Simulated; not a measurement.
SnO: single-point calculation

The run: single-point calculation of SnO (P2₁/m, 4 atoms in the cell). Method and program: DFT, PBEsol, dispersion d3bj, plane waves, PAW, no spin polarisation.

The structure derives from a Materials Project entry.

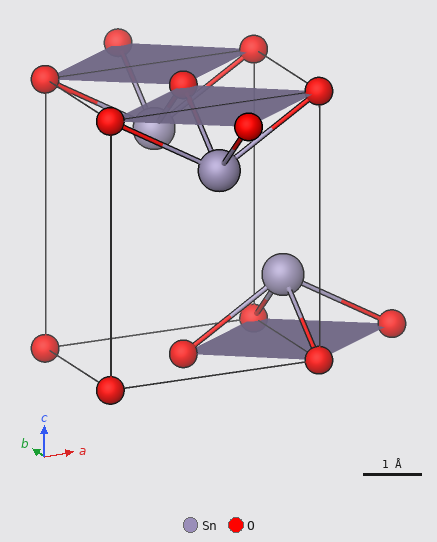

**Figure 1.** The structure (polyhedral view of the cell of the calculation, seen slightly off an axis; polyhedra are completed across the faces of the cell).

Input file
```yaml
crystal:
  lattice:
    - [3.8052939757, 0.0, 0.0]
    - [0.0, 3.8052939757, 0.0]
    - [0.3802745312, 0.0, 4.7534316395]
  atoms:
    - { symbol: Sn, position: [-0.0190200018, 0.5, 0.2419643718] }
    - { symbol: Sn, position: [0.5190200018, 0.0, 0.7580356282] }
    - { symbol: O, position: [0.5032149538, 0.5, 0.0004041384] }
    - { symbol: O, position: [-0.0032149538, 0.0, -0.0004041384] }
basis:
  ecutwfc: 420
kpoints:
  mp_grid: { grid: [14, 14, 12] }
hamiltonian:
  xc: pbesol
  dispersion: d3bj
scf:
  occupations: { method: gaussian, width: 0.1 }
output:
  forces: true
  eigenvalues: true
  stress: true
```

Launch command:
```bash
dft run input.yaml --threads 1 --pin off --max-ram 2560MiB --backend cpu --events-out ev --progress --plain --runs-dir out
```

The program's output
```
Engine: dft, aarch64-unknown-linux-gnu
Pseudopotentials: kind: paw
Pseudopotential: Sn, paw, valence charge 14, recommended cutoff 420 eV (normal), Sn.paw
Pseudopotential: O, paw, valence charge 6, recommended cutoff 420 eV (normal), O.paw
Functional definition: PBEsol
  exchange = pbesol_x
  correlation = pbesol_c
Crystal: 4 atoms, lattice volume = 68.831 Å³
Basis set: ecut = 420 eV, 1343 PW (Γ), exchange–correlation on 54×54×64 points (8 copies of the dense FFT grid, shifted against one another)
Bands: 24, of which v1, the nominal top of the filled ones, is band 20 counted from 1 (19 counted from 0)
Symmetry: 4 space group operations
Space group: P21/m (ITA 11), of the structure as read, at distance tolerance 4.1e-5 Å
k-points: 688 of 2352
Non-local potential: Sn, projectors of the file, l = 0: 2, l = 1: 2, l = 2: 2, l = 3: 2
Non-local potential: O, projectors of the file, l = 0: 2, l = 1: 2, l = 2: 1
PAW form: soft (Blöchl's): semilocal exchange-correlation on the pseudo side does not see the compensation charge
PAW frozen core: Sn, regenerated for the run's functional, and the local potential with it (the file was generated under x = pbe(κ = 0.804, μ = 0.2195149727645171), c = pbe(β = 0.06672455060314922))
PAW frozen core: O, regenerated for the run's functional, and the local potential with it (the file was generated under x = pbe(κ = 0.804, μ = 0.2195149727645171), c = pbe(β = 0.06672455060314922))
PAW one-centre angular grid: Sn, 590 points (default); XC on 64 Gauss nodes
PAW one-centre angular grid: O, 110 points (default); XC on 64 Gauss nodes
Initial density: superposition of atomic densities (neutral atoms: chi_scale 0, normalization atom), corrected by the library's trained network
Initial wavefunctions: pseudopotential atomic-orbital guess
Functional: x = pbesol(κ = 0.804, μ = 0.12345679012345678), c = pbesol(β = 0.046)
SCF iter   1: F=—  HF=-13022.286717 eV  |F-HF|=—  |Δ(HF+E_count)|=         —  Δρ=1.39e-2  dr2=1.11e-1  ethr=1.77e-3  ⟨swp⟩=5.9  Hψ=74887  notcnv=0
preconditioner: auto → Kerker (q_TF=auto, 2.492 Å⁻¹)  [metal: Δε(μ)=0.025 eV  Ē_g=17.993 eV  σ=0.100 eV  W_gap=0.14  n_scr=18 (ndim 8)  ℏωp=28.3 eV  f_vac=0.016  D(μ)=0.27/eV (n_scr^D=0)]
SCF iter   2: F=—  HF=-13022.260526 eV  |F-HF|=—  |Δ(HF+E_count)|=   2.62e-2  Δρ=2.45e-3  dr2=2.95e-3  ethr=2.77e-4  ⟨swp⟩=2.0  Hψ=29305  notcnv=0
SCF iter   3: F=—  HF=-13022.260204 eV  |F-HF|=—  |Δ(HF+E_count)|=   3.23e-4  Δρ=1.21e-3  dr2=1.00e-3  ethr=7.39e-6  ⟨swp⟩=2.5  Hψ=28101  notcnv=0
SCF iter   4: F=—  HF=-13022.260116 eV  |F-HF|=—  |Δ(HF+E_count)|=   8.80e-5  Δρ=3.01e-4  dr2=1.15e-4  ethr=2.51e-6  ⟨swp⟩=2.5  Hψ=30003  notcnv=0
SCF iter   5: F=—  HF=-13022.260120 eV  |F-HF|=—  |Δ(HF+E_count)|=   4.18e-6  Δρ=1.01e-4  dr2=1.08e-5  ethr=2.88e-7  ⟨swp⟩=3.0  Hψ=30300  notcnv=0
SCF iter   6: F=—  HF=-13022.260084 eV  |F-HF|=—  |Δ(HF+E_count)|=   3.58e-5  Δρ=2.93e-5  dr2=6.30e-7  ethr=2.69e-8  ⟨swp⟩=2.1  Hψ=21532  notcnv=0
SCF iter   7: F=-13022.260084 eV  HF=-13022.260084 eV  |F-HF|=1.02e-9  |Δ(HF+E_count)|=   4.51e-7  Δρ=6.24e-6  dr2=3.11e-8  ethr=2.50e-10  ⟨swp⟩=6.7  Hψ=76516  notcnv=0
SCF 1 converged in 7 iterations: F = -13022.260084 eV  dr2 = 3.11e-8
  greatest PAW one-centre occupation: 0.994 electrons in one spin orbital (limit 2), on the Sn atom at site 1 (counted from 0), in its partial waves of l = 2
```

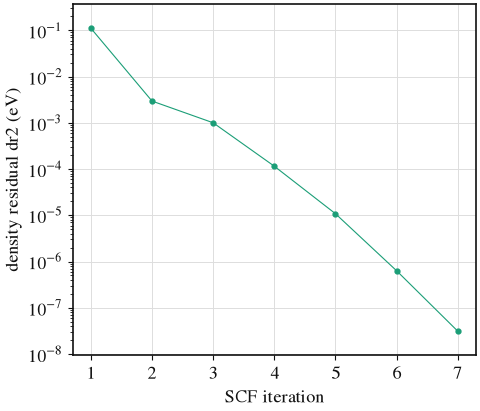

**Figure 2.** Convergence of the self-consistent field: density residual dr2 against the SCF iteration. The residual falls at every step.

```
SCF converged after 7 iterations
Free energy (F): -13022.260084 eV
Harris-Foulkes:  -13022.260084 eV  (|F-HF|=1.02e-9)
Internal energy: -13022.259085 eV  (E = F + TS)
E sigma→0 (E₀):  -13022.259585 eV
Entropy (-TS):   -0.000999 eV (-0.250 meV/atom)
Fermi energy:    10.152968 eV
--- Per-component energies (eV) ---
  E_band       = -179.547505
  E_kinetic    = 723.987167
  E_local      = -2603.194240  (includes V_loc(G=0)·N_el)
  E_nonlocal   = 36.379616
  E_hartree    = 1412.676551
  E_xc         = -904.461014
  E_vxc        = -381.105666  (∫ρ·V_xc dr)
  E_paw        = -8435.182655  (= ΣΔE_a)
  E_vpaw       = -780.969610  (= ΣTr[D̂ρ^β])
  E_aug_tail   = 0.004807  (compensation charges beyond the density's cutoff)
  E_ewald      = -3252.231160
  E_disp       = -0.878411  (pairwise vdW)
  E_core_change = 0.640255  (= ΣΔE_core)
  E_smearing   = -0.000999  (= −TS)
  E_closure    = 0.000000  (closes the sum)
  Σ components = -13022.260084   (vs F -13022.260084, Δ=0.00e0)
--- Forces (eV/Å), atoms counted from 1 ---
  atom   1  Sn    -0.00191347     0.00000000     0.00439270
  atom   2  Sn     0.00191347    -0.00000000    -0.00439270
  atom   3  O     -0.00062656     0.00000000     0.00002494
  atom   4  O      0.00062656    -0.00000000    -0.00002494
  max |Σ_I F_I| component: 0.00e0 eV/Å
--- Stress (GPa, compression-positive) ---
       -1.841327       0.000000      -2.244445
        0.000000      -1.717337       0.000000
       -2.244436       0.000000      -1.559146
  P = ⅓ Tr σ = -1.7059 GPa (-17.059 kbar)
--- Band table (eV; the first three rows and the last of 688) ---
  k-point 0: bands = ["-11.8781", "-11.4395", "-11.4352", "-11.4204", "-11.3777", "-11.3743", "-11.3240", "-11.3156", "-11.2950", "-11.2865", "-10.1205", "-7.3907", "2.4278", "3.2029", "3.7372", "3.7472", "6.5811", "6.8805", "6.8970", "10.1005", "12.2075", "14.4894", "14.6052", "14.7439"]
  k-point 1: bands = ["-11.8767", "-11.4372", "-11.4340", "-11.4214", "-11.3772", "-11.3733", "-11.3246", "-11.3167", "-11.2968", "-11.2890", "-10.1174", "-7.3907", "2.1074", "3.5947", "3.7462", "3.7554", "6.5758", "6.8800", "6.8959", "10.0550", "12.0961", "14.2580", "14.3428", "14.7532"]
  k-point 2: bands = ["-11.8729", "-11.4326", "-11.4306", "-11.4218", "-11.3756", "-11.3702", "-11.3262", "-11.3200", "-11.3020", "-11.2963", "-10.1087", "-7.3909", "1.6450", "3.7710", "3.7727", "4.2761", "6.5615", "6.8776", "6.8918", "9.8863", "11.8686", "13.8423", "13.8807", "14.7239"]
  k-point 687: bands = ["-11.7865", "-11.7865", "-11.3902", "-11.3902", "-11.3616", "-11.3616", "-11.3383", "-11.3383", "-11.2925", "-11.2925", "-8.2958", "-8.2958", "1.0127", "1.0127", "4.3924", "4.3924", "7.2766", "7.2766", "7.5603", "7.5603", "12.3759", "12.3759", "14.1627", "14.1627"]
```

Results in brief

| quantity | value |
| --- | --- |
| outcome | converged |
| space group (tolerance 0.01 Å) | P2₁/m (11) |
| electrons treated | 40 |
| free energy | −13022.2601 eV |
| Fermi energy | 10.153 eV |
| gap on the k-point mesh | none (metallic) |
| pressure | −1.71 GPa |
| largest force (length of the vector) | 0.005 eV/Å |
| hardware | 1 thread of Arm Neoverse V2, 24 GiB of memory available, shared host |
| wall time | 47 s |
| peak memory | 0.98 GiB |

Settings chosen away from the usual ones: hamiltonian.dispersion set to d3bj.
